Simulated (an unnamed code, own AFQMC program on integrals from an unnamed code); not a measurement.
# GeNH4 (quartet): quantum Monte Carlo beside coupled cluster, cc-pVDZ

How near does AFQMC come to the top of the ladder for GeNH4 (quartet)?

Method: cc-pVDZ, frozen cores; program: unnamed code, Gaussian basis, and an in-house AFQMC program on its integrals; all values are calculated.

The runs, in order: CCSD(T) on UHF; PBE (unrestricted); CCSDT(Q) on UHF; r2SCAN (unrestricted); PBE0 (unrestricted); B3LYP (unrestricted); CCSD(T) on UHF; wB97M-V (unrestricted); B2PLYP (unrestricted); CCSD(T) on UHF; PBE (unrestricted); r2SCAN (unrestricted); PBE0 (unrestricted); B3LYP (unrestricted); wB97M-V (unrestricted); B2PLYP (unrestricted); Phaseless AFQMC, CISD trial on UHF; Phaseless AFQMC, single-determinant trial on UHF; Free-projection AFQMC, CISD trial on UHF.

**1. The system**

The geometry is a PBE0/def2-TZVP stationary point (not a proven minimum) of the parent state, kept for this charge and spin. No spin-orbit coupling is included. The filled d shell of Ge may be among the frozen orbitals whatever the setting's name suggests; the logs give the count.

6 atoms, charge 0, spin multiplicity 4.

Atoms are counted from 1 here; the program's logs count them from 0.

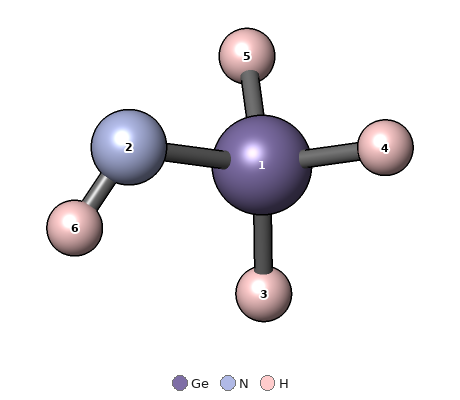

The structure; germanium purple, nitrogen light blue, hydrogen pink; atoms are numbered from 1 in the order of the file.

**2. CCSD(T) on UHF**

Input file in.yaml:

```yaml
crystal:
  periodic: [false, false, false]
  atoms:
    - {symbol: Ge, position_ang: [0.000000, 0.013176, 0.296556]}
    - {symbol: N, position_ang: [0.000000, -0.127734, -1.567079]}
    - {symbol: H, position_ang: [0.000000, 1.462996, 0.821916]}
    - {symbol: H, position_ang: [1.257753, -0.722789, 0.783980]}
    - {symbol: H, position_ang: [-1.257753, -0.722789, 0.783980]}
    - {symbol: H, position_ang: [0.000000, 0.808032, -1.985333]}
basis:
  gaussian: {orbitals: cc-pVDZ}
magnetization: {spin_polarized: true, initial_magnetization: 3}
correlation: {method: ccsd_t, electrons: outside_noble_gas, hamiltonian_folder: ham}
```

Started as:

```console
$ dft run in.yaml --threads 1 --pin off --events-out ev --progress --plain --max-ram 16896MiB --backend cuda --devices 0, --max-vram 18GiB
```

Log (excerpt; [...] marks lines left out):

```text
Functional definition: HF
  name "HF"
  cite "Fock, Z. Phys. 61, 126 (1930) doi:10.1007/BF01340294"
  parent pbe
[...]
635 factors; integrals over basis functions are off by at most 1.2e-3 eV
[...]
mean field -58010.45276744 eV, -2131.8448183061 hartree, gradient 3.0e-6 eV, S^2 3.765160; 6 other end points of the search recorded, 0 dependent functions left out
determinant -58010.45276744 eV, -2131.8448183061 hartree, with singles and doubles -58017.46850064 eV, -2132.1026417461 hartree
determinant -58008.58013774 eV, -2131.7760004342 hartree, with singles and doubles -58015.66370438 eV, -2132.0363167066 hartree
determinant -58008.36861576 eV, -2131.7682271449 hartree, with singles and doubles -58015.37420979 eV, -2132.0256779767 hartree
determinant -58007.49897186 eV, -2131.7362683208 hartree, with singles and doubles -58014.86743654 eV, -2132.0070544033 hartree
15 core orbitals not correlated: weight in the atoms' cores, before any rotation towards them, 0.993 or more for the frozen orbitals, at most 0.005 for the correlated occupied ones
reference -58010.45276744 eV, -2131.8448183061 hartree; 8, 5 occupied and 38, 41 virtual orbitals, 635 factors
second order -5.83588009 eV of doubles, -0.00000000 eV of singles
cycle   1  -7.01606878 eV  change   -3.4e-4 eV  update   2.0e-3
[...]
cycle   9  -7.01753379 eV  change   -8.2e-6 eV  update   1.4e-5
perturbative correction -0.17582816 eV, -0.0064615656 hartree
Total energy: -58017.64612938 eV, -2132.1091694818 hartree
```

It took 4 s on 1 × NVIDIA H100 80GB HBM3 with 1 thread of AMD EPYC 7R13 (Zen 3), shared host; peak host memory 1.6 GiB.

From the report: ⟨S²⟩ of the determinant 3.765 (pure quartet: 3.75); correlation -7.1934 eV; T1 0.024; largest double amplitude 0.04.

This run also writes the integrals to the folder ham.

**3. PBE (unrestricted)**

in.yaml, as its differences from that of step 2:

```diff
@@ -12,2 +12,3 @@
 magnetization: {spin_polarized: true, initial_magnetization: 3}
-correlation: {method: ccsd_t, electrons: outside_noble_gas, hamiltonian_folder: ham}
+hamiltonian: {xc: {name: PBE}}
+output: {orbitals: {seedname: orbitals}}
```

Started as:

```console
$ dft run in.yaml --threads 1 --pin off --events-out ev --progress --plain --max-ram 5632MiB --backend cpu
```

Log:

```text
Functional definition: PBE
  name "PBE"
  cite "Perdew, Burke & Ernzerhof, Phys. Rev. Lett. 77, 3865 (1996) doi:10.1103/PhysRevLett.77.3865"
  parent pbe
  parameter kappa = 0.804
  parameter beta = 0.06672455060314922
  exchange = pbe_x(kappa = kappa, mu = beta*pi^2/3)
  correlation = pbe_c(beta = beta)
805 factors; their error is unknown
mean field evaluation 1: about -58050.9662 eV, gradient 2.3e1 eV
mean field evaluation 2: about -58039.1317 eV, gradient 4.8e1 eV
mean field evaluation 4: about -58053.1821 eV, gradient 7.7e0 eV
mean field evaluation 8: about -58053.6296 eV, gradient 1.8e-1 eV
mean field evaluation 16: about -58053.6178 eV, gradient 1.3e-4 eV
mean field evaluation 32: about -58053.6178 eV, gradient 1.1e-5 eV
mean field evaluation 64: about -58049.8521 eV, gradient 1.8e1 eV
mean field -58053.61776820 eV, -2133.4311028260 hartree, gradient 7.2e-5 eV, S^2 3.754542; 6 other end points of the search recorded, 0 dependent functions left out
reference -58053.61780333 eV, -2133.4311041168 hartree; 23, 20 occupied and 38, 41 virtual orbitals, 805 factors
Total energy: -58053.61780333 eV, -2133.4311041168 hartree
```

Run time: 5.5 s. Hardware: 1 thread of AMD EPYC 7R13 (Zen 3), shared host; peak memory 1.6 GiB.

From the report: ⟨S²⟩ of the determinant 3.755 (pure quartet: 3.75).

**4. CCSDT(Q) on UHF**

in.yaml, as its differences from that of step 3:

```diff
@@ -12,3 +12,2 @@
 magnetization: {spin_polarized: true, initial_magnetization: 3}
-hamiltonian: {xc: {name: PBE}}
-output: {orbitals: {seedname: orbitals}}
+correlation: {method: ccsdt_q, electrons: outside_noble_gas}
```

Started as:

```console
$ dft run in.yaml --threads 1 --pin off --events-out ev --progress --plain --max-ram 16896MiB --backend cuda --devices 0, --max-vram 18GiB
```

Log (excerpt; [...] marks lines left out):

```text
Functional definition: HF
  name "HF"
  cite "Fock, Z. Phys. 61, 126 (1930) doi:10.1007/BF01340294"
  parent pbe
[...]
1210 factors; integrals over basis functions are off by at most 2.0e-7 eV
[...]
mean field -58010.45299152 eV, -2131.8448265410 hartree, gradient 4.1e-6 eV, S^2 3.765160; 6 other end points of the search recorded, 0 dependent functions left out
determinant -58010.45299152 eV, -2131.8448265410 hartree, with singles and doubles -58017.46872014 eV, -2132.1026498124 hartree
determinant -58008.58036987 eV, -2131.7760089647 hartree, with singles and doubles -58015.66392274 eV, -2132.0363247315 hartree
determinant -58008.36887345 eV, -2131.7682366145 hartree, with singles and doubles -58015.37446715 eV, -2132.0256874347 hartree
determinant -58007.49920028 eV, -2131.7362767153 hartree, with singles and doubles -58014.86765787 eV, -2132.0070625371 hartree
15 core orbitals not correlated: weight in the atoms' cores, before any rotation towards them, 0.993 or more for the frozen orbitals, at most 0.005 for the correlated occupied ones
reference -58010.45299152 eV, -2131.8448265410 hartree; 8, 5 occupied and 38, 41 virtual orbitals, 1210 factors
second order -5.83591145 eV of doubles, -0.00000000 eV of singles
cycle   1  -6.66048616 eV  change   -8.2e-1 eV  update   8.0e-2
[...]
cycle  24  -7.23249368 eV  change   -1.3e-6 eV  update   1.2e-6
perturbative correction -0.00995938 eV, -0.0003660006 hartree
Total energy: -58017.69544459 eV, -2132.1109817821 hartree
```

Run time: 7 s. Hardware: 1 × NVIDIA H100 80GB HBM3 with 1 thread of AMD EPYC 7R13 (Zen 3), shared host; peak host memory 1.6 GiB.

From the report: ⟨S²⟩ of the determinant 3.765 (pure quartet: 3.75); correlation -7.2425 eV; T1 0.027; largest double amplitude 0.05.

**5. r2SCAN (unrestricted)**

in.yaml, as its differences from that of step 4:

```diff
@@ -12,2 +12,2 @@
 magnetization: {spin_polarized: true, initial_magnetization: 3}
-correlation: {method: ccsdt_q, electrons: outside_noble_gas}
+hamiltonian: {xc: {name: r2SCAN}}
```

Started as:

```console
$ dft run in.yaml --threads 1 --pin off --events-out ev --progress --plain --max-ram 5632MiB --backend cpu
```

Log (excerpt; [...] marks lines left out):

```text
Functional definition: r2SCAN
  name "r2SCAN"
  cite "Furness, Kaplan, Ning, Perdew & Sun, J. Phys. Chem. Lett. 11, 8208 (2020) doi:10.1021/acs.jpclett.0c02405"
  cite "Furness, Kaplan, Ning, Perdew & Sun, J. Phys. Chem. Lett. 11, 9248 (2020) doi:10.1021/acs.jpclett.0c03077"
  parent r2scan
[...]
805 factors; their error is unknown
[...]
mean field -58063.06964090 eV, -2133.7784527411 hartree, gradient 5.5e-5 eV, S^2 3.758338; 2 other end points of the search recorded, 0 dependent functions left out
reference -58063.06965199 eV, -2133.7784531486 hartree; 23, 20 occupied and 38, 41 virtual orbitals, 805 factors
Total energy: -58063.06965199 eV, -2133.7784531486 hartree
```

Run time: 6 s. Hardware: 1 thread of AMD EPYC 7R13 (Zen 3), shared host; peak memory 1.6 GiB.

From the report: ⟨S²⟩ of the determinant 3.758 (pure quartet: 3.75).

**6. PBE0 (unrestricted)**

in.yaml, as its differences from that of step 5:

```diff
@@ -12,2 +12,3 @@
 magnetization: {spin_polarized: true, initial_magnetization: 3}
-hamiltonian: {xc: {name: r2SCAN}}
+hamiltonian: {xc: {name: PBE0}}
+output: {orbitals: {seedname: orbitals}}
```

Same command.

Log:

```text
Functional definition: PBE0
  name "PBE0"
  cite "Adamo & Barone, J. Chem. Phys. 110, 6158 (1999) doi:10.1063/1.478522"
  cite "Perdew, Burke & Ernzerhof, Phys. Rev. Lett. 77, 3865 (1996) doi:10.1103/PhysRevLett.77.3865"
  parent pbe
  parameter a = 0.25
  parameter kappa = 0.804
  parameter beta = 0.06672455060314922
  exchange = (1 - a)*pbe_x(kappa = kappa, mu = beta*pi^2/3) + a*exact_x
  correlation = pbe_c(beta = beta)
635 factors; integrals over basis functions are off by at most 1.2e-3 eV
mean field evaluation 1: about -58053.7393 eV, gradient 1.5e1 eV
mean field evaluation 2: about -58052.8839 eV, gradient 2.1e1 eV
mean field evaluation 4: about -58055.1432 eV, gradient 1.6e0 eV
mean field evaluation 8: about -58055.2378 eV, gradient 1.5e-1 eV
mean field evaluation 16: about -58055.2387 eV, gradient 1.2e-3 eV
mean field -58055.23870531 eV, -2133.4906711661 hartree, gradient 5.5e-5 eV, S^2 3.756426; 0 other end points of the search recorded, 0 dependent functions left out
reference -58055.23873177 eV, -2133.4906721384 hartree; 23, 20 occupied and 38, 41 virtual orbitals, 635 factors
Total energy: -58055.23873177 eV, -2133.4906721384 hartree
```

It took 2.2 s on 1 thread of AMD EPYC 7R13 (Zen 3), shared host; peak memory 1.6 GiB.

From the report: ⟨S²⟩ of the determinant 3.756 (pure quartet: 3.75).

**7. B3LYP (unrestricted)**

in.yaml, as its differences from that of step 6:

```diff
@@ -12,3 +12,2 @@
 magnetization: {spin_polarized: true, initial_magnetization: 3}
-hamiltonian: {xc: {name: PBE0}}
-output: {orbitals: {seedname: orbitals}}
+hamiltonian: {xc: {name: B3LYP}}
```

Same command.

Log (excerpt; [...] marks lines left out):

```text
Functional definition: B3LYP
  name "B3LYP"
  cite "Stephens, Devlin, Chabalowski & Frisch, J. Phys. Chem. 98, 11623 (1994) doi:10.1021/j100096a001"
  cite "Becke, Phys. Rev. A 38, 3098 (1988) doi:10.1103/PhysRevA.38.3098"
  cite "Lee, Yang & Parr, Phys. Rev. B 37, 785 (1988) doi:10.1103/PhysRevB.37.785"
  cite "Vosko, Wilk & Nusair, Can. J. Phys. 58, 1200 (1980) doi:10.1139/p80-159"
[...]
635 factors; integrals over basis functions are off by at most 1.2e-3 eV
[...]
mean field -58065.47983711 eV, -2133.8670258179 hartree, gradient 5.0e-5 eV, S^2 3.756192; 0 other end points of the search recorded, 0 dependent functions left out
reference -58065.48006506 eV, -2133.8670341948 hartree; 23, 20 occupied and 38, 41 virtual orbitals, 635 factors
Total energy: -58065.48006506 eV, -2133.8670341948 hartree
```

Wall time 2.3 s (1 thread of AMD EPYC 7R13 (Zen 3), shared host); peak memory 1.6 GiB.

From the report: ⟨S²⟩ of the determinant 3.756 (pure quartet: 3.75).

**8. CCSD(T) on UHF**

in.yaml, as its differences from that of step 7:

```diff
@@ -10,4 +10,4 @@
 basis:
-  gaussian: {orbitals: cc-pVDZ}
+  gaussian: {orbitals: def2-TZVPP}
 magnetization: {spin_polarized: true, initial_magnetization: 3}
-hamiltonian: {xc: {name: B3LYP}}
+correlation: {method: ccsd_t, electrons: outside_noble_gas}
```

Started as:

```console
$ dft run in.yaml --threads 1 --pin off --events-out ev --progress --plain --max-ram 16896MiB --backend cuda --devices 0, --max-vram 18GiB
```

Log (excerpt; [...] marks lines left out):

```text
Functional definition: HF
  name "HF"
  cite "Fock, Z. Phys. 61, 126 (1930) doi:10.1007/BF01340294"
  parent pbe
[...]
816 factors; integrals over basis functions are off by at most 7.9e-4 eV
[...]
a density is far from that of the atoms, so the factors are made again for it
835 factors; integrals over basis functions are off by at most 7.8e-4 eV
[...]
mean field -58012.12751248 eV, -2131.9063640512 hartree, gradient 5.1e-6 eV, S^2 3.765524; 7 other end points of the search recorded, 0 dependent functions left out
determinant -58012.12751248 eV, -2131.9063640512 hartree, with singles and doubles -58020.75882933 eV, -2132.2235590951 hartree
determinant -58010.49695040 eV, -2131.8464420000 hartree, with singles and doubles -58019.14986927 eV, -2132.1644309032 hartree
determinant -58010.02301350 eV, -2131.8290251402 hartree, with singles and doubles -58018.66945825 eV, -2132.1467761242 hartree
determinant -58009.27268173 eV, -2131.8014509565 hartree, with singles and doubles -58018.40313056 eV, -2132.1369887621 hartree
15 core orbitals not correlated: weight in the atoms' cores, before any rotation towards them, 0.993 or more for the frozen orbitals, at most 0.005 for the correlated occupied ones
reference -58012.12751248 eV, -2131.9063640512 hartree; 8, 5 occupied and 112, 115 virtual orbitals, 835 factors
second order -7.36033229 eV of doubles, -0.00000000 eV of singles
cycle   1  -8.47620425 eV  change   -7.3e-1 eV  update   2.6e-2
[...]
cycle  12  -8.50927170 eV  change    2.6e-6 eV  update   1.5e-5
perturbative correction -0.29581802 eV, -0.0108711117 hartree
Total energy: -58020.93260219 eV, -2132.2299451299 hartree
```

It took 7.5 s on 1 × NVIDIA H100 80GB HBM3 with 1 thread of AMD EPYC 7R13 (Zen 3), shared host; peak host memory 1.6 GiB.

From the report: ⟨S²⟩ of the determinant 3.766 (pure quartet: 3.75); correlation -8.8051 eV; T1 0.032; largest double amplitude 0.04.

**9. wB97M-V (unrestricted)**

in.yaml, as its differences from that of step 8:

```diff
@@ -10,4 +10,5 @@
 basis:
-  gaussian: {orbitals: def2-TZVPP}
+  gaussian: {orbitals: cc-pVDZ}
 magnetization: {spin_polarized: true, initial_magnetization: 3}
-correlation: {method: ccsd_t, electrons: outside_noble_gas}
+hamiltonian: {xc: {name: wB97M-V}}
+output: {orbitals: {seedname: orbitals}}
```

Started as:

```console
$ dft run in.yaml --threads 1 --pin off --events-out ev --progress --plain --max-ram 5632MiB --backend cpu
```

Log (excerpt; [...] marks lines left out):

```text
Functional definition: wB97M-V
  name "wB97M-V"
  cite "Mardirossian & Head-Gordon, J. Chem. Phys. 144, 214110 (2016) doi:10.1063/1.4952647"
  cite "Becke, J. Chem. Phys. 107, 8554 (1997) doi:10.1063/1.475007"
  cite "Vydrov & Van Voorhis, J. Chem. Phys. 133, 244103 (2010) doi:10.1063/1.3521275"
  # Of w^i u^j: cxij and so on, Table III.
[...]
  gx(w, u) = 1 - cx + cx01*u + cx10*w
  gss(w, u) = css00 + css04*u^4 + css10*w + css20*w^2 + css43*w^4*u^3
  gos(w, u) = cos00 + cos10*w + (cos20 + cos21*u)*w^2 + (cos60 + cos61*u)*w^6
[...]
      + integral(e_c_pw_mod_opposite_spin*gos(b97_w_opposite, b97_u_opposite)) + vv10(b, c)
635 factors; integrals over basis functions are off by at most 1.2e-3 eV
192 factors; integrals over basis functions are off by at most 4.0e-6 eV
[...]
mean field -58059.78274679 eV, -2133.6576616103 hartree, gradient 2.9e-5 eV, S^2 3.756571; 2 other end points of the search recorded, 0 dependent functions left out
reference -58059.78278295 eV, -2133.6576629392 hartree; 23, 20 occupied and 38, 41 virtual orbitals, 635 factors
Total energy: -58059.78278295 eV, -2133.6576629392 hartree
```

It took 9.5 s on 1 thread of AMD EPYC 7R13 (Zen 3), shared host; peak memory 1.6 GiB.

From the report: ⟨S²⟩ of the determinant 3.757 (pure quartet: 3.75).

**10. B2PLYP (unrestricted)**

in.yaml, as its differences from that of step 9:

```diff
@@ -12,3 +12,3 @@
 magnetization: {spin_polarized: true, initial_magnetization: 3}
-hamiltonian: {xc: {name: wB97M-V}}
-output: {orbitals: {seedname: orbitals}}
+hamiltonian: {xc: {name: B2PLYP}}
+correlation: {electrons: outside_noble_gas}
```

Launched as before.

Log (excerpt; [...] marks lines left out):

```text
Functional definition: B2PLYP
  name "B2PLYP"
  cite "Grimme, J. Chem. Phys. 124, 034108 (2006) doi:10.1063/1.2148954"
  cite "Becke, Phys. Rev. A 38, 3098 (1988) doi:10.1103/PhysRevA.38.3098"
  cite "Lee, Yang & Parr, Phys. Rev. B 37, 785 (1988) doi:10.1103/PhysRevB.37.785"
[...]
635 factors; integrals over basis functions are off by at most 1.2e-3 eV
[...]
mean field -58048.91238726 eV, -2133.2581832656 hartree, gradient 9.9e-6 eV, S^2 3.758506; 0 other end points of the search recorded, 0 dependent functions left out
15 core orbitals not correlated: weight in the atoms' cores, before any rotation towards them, 0.993 or more for the frozen orbitals, at most 0.006 for the correlated occupied ones
reference -58048.91253284 eV, -2133.2581886158 hartree; 8, 5 occupied and 38, 41 virtual orbitals, 635 factors
second order -7.38897053 eV of doubles, -0.00000000 eV of singles
Total energy: -58050.90755488 eV, -2133.3315043236 hartree
```

It took 2 s on 1 thread of AMD EPYC 7R13 (Zen 3), shared host; peak memory 1.6 GiB.

From the report: ⟨S²⟩ of the determinant 3.759 (pure quartet: 3.75).

**11. CCSD(T) on UHF**

in.yaml, as its differences from that of step 10:

```diff
@@ -10,5 +10,4 @@
 basis:
-  gaussian: {orbitals: cc-pVDZ}
+  gaussian: {orbitals: "def2-QZVPP.json"}
 magnetization: {spin_polarized: true, initial_magnetization: 3}
-hamiltonian: {xc: {name: B2PLYP}}
-correlation: {electrons: outside_noble_gas}
+correlation: {method: ccsd_t, electrons: outside_noble_gas}
```

Started as:

```console
$ dft run in.yaml --threads 1 --pin off --events-out ev --progress --plain --max-ram 16896MiB --backend cuda --devices 0, --max-vram 18GiB
```

Log (excerpt; [...] marks lines left out):

```text
Functional definition: HF
  name "HF"
  cite "Fock, Z. Phys. 61, 126 (1930) doi:10.1007/BF01340294"
  parent pbe
[...]
1658 factors; integrals over basis functions are off by at most 9.6e-4 eV
[...]
mean field -58013.57123355 eV, -2131.9594198219 hartree, gradient 3.0e-6 eV, S^2 3.765549; 7 other end points of the search recorded, 0 dependent functions left out
determinant -58013.57123355 eV, -2131.9594198219 hartree, with singles and doubles -58022.70051326 eV, -2132.2949146634 hartree
determinant -58012.03142261 eV, -2131.9028328139 hartree, with singles and doubles -58021.18340510 eV, -2132.2391619668 hartree
determinant -58011.73681501 eV, -2131.8920061840 hartree, with singles and doubles -58020.82577670 eV, -2132.2260193655 hartree
determinant -58010.40546982 eV, -2131.8430801506 hartree, with singles and doubles -58020.58829388 eV, -2132.2172920330 hartree
15 core orbitals not correlated: weight in the atoms' cores, before any rotation towards them, 0.994 or more for the frozen orbitals, at most 0.005 for the correlated occupied ones
reference -58013.57123355 eV, -2131.9594198219 hartree; 8, 5 occupied and 243, 246 virtual orbitals, 1658 factors
second order -7.83092331 eV of doubles, -0.00000000 eV of singles
cycle   1  -8.85720595 eV  change   -9.5e-1 eV  update   3.1e-2
[...]
cycle  12  -8.90412519 eV  change    6.7e-6 eV  update   1.3e-5
perturbative correction -0.32959085 eV, -0.0121122404 hartree
Total energy: -58022.80494959 eV, -2132.2987526277 hartree
```

Run time: 13 s. Hardware: 1 × NVIDIA H100 80GB HBM3 with 1 thread of AMD EPYC 7R13 (Zen 3), shared host; peak host memory 1.6 GiB.

From the report: ⟨S²⟩ of the determinant 3.766 (pure quartet: 3.75); correlation -9.2337 eV; T1 0.038; largest double amplitude 0.03.

**12. PBE (unrestricted)**

in.yaml, as its differences from that of step 11:

```diff
@@ -10,4 +10,5 @@
 basis:
-  gaussian: {orbitals: "def2-QZVPP.json"}
+  gaussian: {orbitals: def2-TZVP}
 magnetization: {spin_polarized: true, initial_magnetization: 3}
-correlation: {method: ccsd_t, electrons: outside_noble_gas}
+hamiltonian: {xc: {name: PBE}}
+output: {orbitals: {seedname: orbitals}}
```

Started as:

```console
$ dft run in.yaml --threads 1 --pin off --events-out ev --progress --plain --max-ram 5632MiB --backend cpu
```

Log:

```text
Functional definition: PBE
  name "PBE"
  cite "Perdew, Burke & Ernzerhof, Phys. Rev. Lett. 77, 3865 (1996) doi:10.1103/PhysRevLett.77.3865"
  parent pbe
  parameter kappa = 0.804
  parameter beta = 0.06672455060314922
  exchange = pbe_x(kappa = kappa, mu = beta*pi^2/3)
  correlation = pbe_c(beta = beta)
689 factors; their error is unknown
mean field evaluation 1: about -58047.5307 eV, gradient 4.3e1 eV
mean field evaluation 2: about -57982.3402 eV, gradient 1.0e2 eV
mean field evaluation 4: about -58048.3213 eV, gradient 2.9e1 eV
mean field evaluation 8: about -58055.3019 eV, gradient 9.6e-1 eV
mean field evaluation 16: about -58055.2900 eV, gradient 4.4e-3 eV
mean field evaluation 32: about -58055.2542 eV, gradient 2.1e0 eV
mean field evaluation 64: about -58055.0268 eV, gradient 6.3e0 eV
mean field -58055.29004535 eV, -2133.4925578777 hartree, gradient 1.6e-5 eV, S^2 3.755270; 6 other end points of the search recorded, 0 dependent functions left out
reference -58055.29008536 eV, -2133.4925593479 hartree; 23, 20 occupied and 80, 83 virtual orbitals, 689 factors
Total energy: -58055.29008536 eV, -2133.4925593479 hartree
```

It took 8.5 s on 1 thread of AMD EPYC 7R13 (Zen 3), shared host; peak memory 1.6 GiB.

From the report: ⟨S²⟩ of the determinant 3.755 (pure quartet: 3.75).

[end of part 1 of 2]
